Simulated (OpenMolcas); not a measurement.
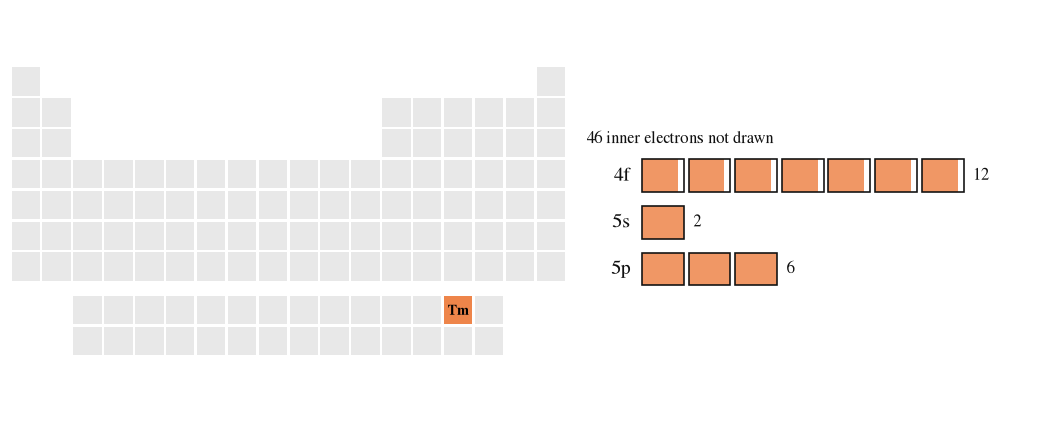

Left, the place of thulium in the periodic table; right, the outer shells of the leading configuration of the lowest level: a box for each of the 2l + 1 orbitals, shaded by the share of the shell that is filled, with the electron count at the right.

**Multiconfigurational calculation for Tm³⁺ (part 1 of 2)**

Tm³⁺, among 12 point charges of −1 e at 2.83 Å, cuboctahedron (Oh), whose field is part of the energies. Computed at this level: state-averaged CASSCF, active space 12 electrons in the shell 4f, basis ANO-RCC-VDZP, DKH2 scalar Hamiltonian, spin-orbit coupling by RASSI with atomic mean-field integrals (OpenMolcas).

Input file:
```
&GATEWAY
Coord
1

Tm 0.0 0.0 0.0
Basis=ANO-RCC-VDZP
Group=XYZ
NoMove
AngMom=0.0 0.0 0.0
AMFI
XField
6 Angstrom 0
2.001112 2.001112 0.000000 -1.000000
2.001112 -2.001112 0.000000 -1.000000
0.000000 2.001112 2.001112 -1.000000
0.000000 2.001112 -2.001112 -1.000000
2.001112 0.000000 2.001112 -1.000000
2.001112 0.000000 -2.001112 -1.000000
&SEWARD
&RASSCF
FileOrb=start.orb
Symmetry=1
Spin=3
nActEl=12 0 0
Inactive=15 12
Ras2=0 7
CIRoot=21 21 1
SDav=21
CIMx=300
Iter=120 100
PrWF=0.3
OrbListing=Nothing
MaxOrb=0
>>> COPY $Project.JobIph JOB001
&RASSCF
FileOrb=start.orb
Symmetry=1
Spin=1
nActEl=12 0 0
Inactive=15 12
Ras2=0 7
CIRoot=28 28 1
SDav=28
CIMx=300
Iter=120 100
PrWF=0.3
OrbListing=Nothing
MaxOrb=0
CIOnly
>>> COPY $Project.JobIph JOB002
&RASSI
NrOfJobIphs=2 21 27
1 2 3 4 5 6 7 8 9 10 11 12 13 14 15 16 17 18 19 20 21
1 2 3 4 5 6 7 8 9 10 11 12 13 14 15 16 17 18 19 20 21 22 23 24 25 26 27
IphNames
JOB001
JOB002
EJob
SpinOrbit
DIPRint=1.0
SOCoupling=1000.0
Subsets=2
Property=9
'ANGMOM' 1 'ANGMOM' 2 'ANGMOM' 3 'MLTPL  1' 1 'MLTPL  1' 2 'MLTPL  1' 3
'AMFI' 1 'AMFI' 2 'AMFI' 3
SOProperty=3
'ANGMOM' 1 'ANGMOM' 2 'ANGMOM' 3
```

The file start.orb holds starting orbitals from an earlier step. A driver script formed the levels outside the program, from RASSI's spin-orbit matrix and the active-space energies, averaged over the components of each term or state.

Launched with:
```bash
OMP_NUM_THREADS=1 MOLCAS_MEM=2252 MOLCAS_PROJECT=a pymolcas a.inp > a.log  # once for each step of the input, in one work folder
```

Log (extracts):
```
--- SEWARD ---
Basis set label: TM.ANO-RCC...7S6P4D2F1G.

      Electronic valence basis set:
      ------------------
      Associated Effective Charge  69.000000 au
      Associated Actual Charge     69.000000 au
      Nuclear Model: Point charge

      Shell  nPrim  nBasis  Cartesian Spherical Contaminant
         s      25       7        X
         p      22       6        X
         d      15       4                 X
         f      11       2                 X
         g       4       1                 X
                  Relativistic Douglas-Kroll-Hess integrals:
                    - DKH order of Hamiltonian: 2
                    - DKH order of Properties : 0
                  Atomic mean-field integrals
--- RASSCF ---
Wave function specifications:
      -----------------------------

      Number of closed shell electrons          54
      Number of electrons in active shells      12
      Max number of holes in RAS1 space          0
      Max nr of electrons in RAS3 space          0
      Number of inactive orbitals               27
      Number of active orbitals                  7
      Number of secondary orbitals              34
      Spin quantum number                      1.0
      State symmetry                             1
Orbital specifications:
      -----------------------

      Symmetry species                           1   2
                                                ag  au
      Frozen orbitals                            0   0
      Inactive orbitals                         15  12
      Active orbitals                            0   7
      RAS1 orbitals                              0   0
      RAS2 orbitals                              0   7
      RAS3 orbitals                              0   0
      Secondary orbitals                        21  13
      Deleted orbitals                           0   0
      Number of basis functions                 36  32
      Number of CSFs                            21
      Number of root(s) required                21
      Iter CI   SX   CI       RASSCF       Energy    max ROT     max BLB   max BLB  Level Ln srch  Step   QN
          iter iter root      energy       change     param      element    value   shift minimum  type update
 Nr of preliminary CI iterations:   1
      Total energies have been shifted. Add               -13000.00 au
        1   1    7    0  -559.90169843    0.00E+00  -6.44E-02   18  31 2  4.28E-01*  0.02   0.00    SX    NO
        2   1    8    0  -559.92781982   -2.61E-02*  7.31E-02   16  29 2 -4.37E-01*  0.00   0.00    SX    NO
        3   1    7    0  -559.89324380    3.46E-02*  7.54E-02   18  31 2  5.06E-01*  0.02   0.00    SX    NO
        4   1    8    0  -559.89682186   -3.58E-03*  7.89E-02   16  29 2 -4.77E-01*  0.00   0.00    SX    NO
        5   1    7    0  -559.86276948    3.41E-02*  2.45E-02   16  29 2  5.50E-01*  0.04   0.48    LS   YES
        6   1    7    0  -560.03611497   -1.73E-01*  2.97E-02   18  31 2  2.17E-01*  0.00   1.66    SX   YES
        7   1    8    0  -560.04792904   -1.18E-02*  2.50E-02   16  29 2 -1.69E-01*  0.00   0.55    SX   YES
        8   1    7    0  -560.05179216   -3.86E-03*  2.26E-02   16  29 2  1.55E-01*  0.00   0.53    SX   YES
        9   1    8    0  -560.05480334   -3.01E-03*  2.11E-02   16  29 2 -1.38E-01*  0.00   0.52    SX   YES
       10   1    7    0  -560.05593488   -1.13E-03*  2.01E-02   16  29 2  1.35E-01*  0.00   0.51    SX   YES
       11   1    8    0  -560.05728834   -1.35E-03*  1.93E-02   16  29 2 -1.25E-01*  0.00   0.51    SX   YES
       12   1    7    0  -560.05768221   -3.94E-04*  1.88E-02   16  29 2  1.25E-01*  0.00   0.51    SX   YES
       13   1    8    0  -560.05845715   -7.75E-04*  1.84E-02   16  29 2 -1.19E-01*  0.00   0.51    SX   YES
       14   1    7    0  -560.05855964   -1.02E-04*  1.81E-02   16  29 2  1.20E-01*  0.00   0.50    SX   YES
       15   1    8    0  -560.05907546   -5.16E-04*  1.79E-02   16  29 2 -1.15E-01*  0.00   0.51    SX   YES
       16   1    7    0  -560.05903965    3.58E-05*  1.28E-02   16  29 2  1.17E-01*  0.00   0.50    SX   YES
       17   1    7    0  -560.06682261   -7.78E-03*  3.87E-03   16  29 2 -4.99E-02*  0.00   0.70    QN   YES
       18   1    5    0  -560.06860703   -1.78E-03*  3.01E-05   11  24 2  1.71E-04*  0.00   1.00    QN   YES
       19   1    4    0  -560.06860706   -3.57E-08* -4.41E-06   12  25 2  2.29E-05   0.00   1.15    QN   YES
       20   1    2    0  -560.06860706   -6.38E-10  -8.52E-08    9  25 2 -5.45E-07   0.00   1.00    QN   YES
      Convergence after 20 iterations
       21   1    2    0  -560.06860707   -5.28E-11  -8.52E-08   12  25 2 -6.52E-08   0.00   1.00    QN   YES
      Natural orbitals and occupation numbers for root  1
      sym 2:   1.937879   1.699723   1.362398   1.937879   1.362398   1.699723   2.000000
      Natural orbitals and occupation numbers for root  2
      sym 2:   1.939267   1.697332   1.363401   2.000000   1.363401   1.697332   1.939267
      Natural orbitals and occupation numbers for root  3
      sym 2:   2.000000   1.363955   1.696026   1.940019   1.363955   1.696026   1.940019
::    RASSCF root number  1 Total energy: -13560.10495511
::    RASSCF root number  2 Total energy: -13560.10495511
::    RASSCF root number  3 Total energy: -13560.10495511
::    RASSCF root number  4 Total energy: -13560.10477945
::    RASSCF root number  5 Total energy: -13560.10477945
::    RASSCF root number  6 Total energy: -13560.10477945
::    RASSCF root number  7 Total energy: -13560.10475208
::    RASSCF root number  8 Total energy: -13560.10475208
::    RASSCF root number  9 Total energy: -13560.10469775
::    RASSCF root number 10 Total energy: -13560.10469775
::    RASSCF root number 11 Total energy: -13560.10469775
::    RASSCF root number 12 Total energy: -13560.06864574
::    RASSCF root number 13 Total energy: -13560.06864574
::    RASSCF root number 14 Total energy: -13560.06864574
::    RASSCF root number 15 Total energy: -13560.06857743
::    RASSCF root number 16 Total energy: -13560.06857706
::    RASSCF root number 17 Total energy: -13560.06857706
::    RASSCF root number 18 Total energy: -13560.06857706
::    RASSCF root number 19 Total energy: -13559.93590047
::    RASSCF root number 20 Total energy: -13559.93590047
::    RASSCF root number 21 Total energy: -13559.93590047
--- RASSCF ---
Wave function specifications:
      -----------------------------

      Number of closed shell electrons          54
      Number of electrons in active shells      12
      Max number of holes in RAS1 space          0
      Max nr of electrons in RAS3 space          0
      Number of inactive orbitals               27
      Number of active orbitals                  7
      Number of secondary orbitals              34
      Spin quantum number                      0.0
      State symmetry                             1
Orbital specifications:
      -----------------------

      Symmetry species                           1   2
                                                ag  au
      Frozen orbitals                            0   0
      Inactive orbitals                         15  12
      Active orbitals                            0   7
      RAS1 orbitals                              0   0
      RAS2 orbitals                              0   7
      RAS3 orbitals                              0   0
      Secondary orbitals                        21  13
      Deleted orbitals                           0   0
      Number of basis functions                 36  32
      Number of CSFs                            28
      Number of root(s) required                28
      Iter CI   SX   CI       RASSCF       Energy    max ROT     max BLB   max BLB  Level Ln srch  Step   QN
          iter iter root      energy       change     param      element    value   shift minimum  type update
 Nr of preliminary CI iterations:   1
        1   1    0    0-13559.98360938    0.00E+00   0.00E+00   13  26 2 -7.76E-03*  0.00   0.00    SX    NO
      Natural orbitals and occupation numbers for root  1
      sym 2:   1.845060   2.000000   1.166666   1.853013   1.957583   1.213781   1.963897
      Natural orbitals and occupation numbers for root  2
      sym 2:   1.937436   2.000000   1.717504   1.929638   0.938653   1.670235   1.806534
      Natural orbitals and occupation numbers for root  3
      sym 2:   2.000000   1.900080   1.344863   1.755057   1.755057   1.344863   1.900080
::    RASSCF root number  1 Total energy: -13560.06380325
::    RASSCF root number  2 Total energy: -13560.06380325
::    RASSCF root number  3 Total energy: -13560.06378424
::    RASSCF root number  4 Total energy: -13560.06378424
::    RASSCF root number  5 Total energy: -13560.06378424
::    RASSCF root number  6 Total energy: -13560.06375780
::    RASSCF root number  7 Total energy: -13560.06349494
::    RASSCF root number  8 Total energy: -13560.06349494
::    RASSCF root number  9 Total energy: -13560.06349494
::    RASSCF root number 10 Total energy: -13559.97735611
::    RASSCF root number 11 Total energy: -13559.97735611
::    RASSCF root number 12 Total energy: -13559.97735611
::    RASSCF root number 13 Total energy: -13559.97717745
::    RASSCF root number 14 Total energy: -13559.97717745
::    RASSCF root number 15 Total energy: -13559.95034943
::    RASSCF root number 16 Total energy: -13559.95031740
::    RASSCF root number 17 Total energy: -13559.95031740
::    RASSCF root number 18 Total energy: -13559.95031740
::    RASSCF root number 19 Total energy: -13559.95027807
::    RASSCF root number 20 Total energy: -13559.95027807
::    RASSCF root number 21 Total energy: -13559.95027807
::    RASSCF root number 22 Total energy: -13559.95017287
::    RASSCF root number 23 Total energy: -13559.95010920
::    RASSCF root number 24 Total energy: -13559.95010920
::    RASSCF root number 25 Total energy: -13559.95010920
::    RASSCF root number 26 Total energy: -13559.95009252
::    RASSCF root number 27 Total energy: -13559.95009252
::    RASSCF root number 28 Total energy: -13559.72861619
```

(Continued in part 2.) Outcome of the run: converged.

Timing: the OpenMolcas run behind this needed 12 s of wall time on one thread of Arm Neoverse V1. The host was shared with other jobs.
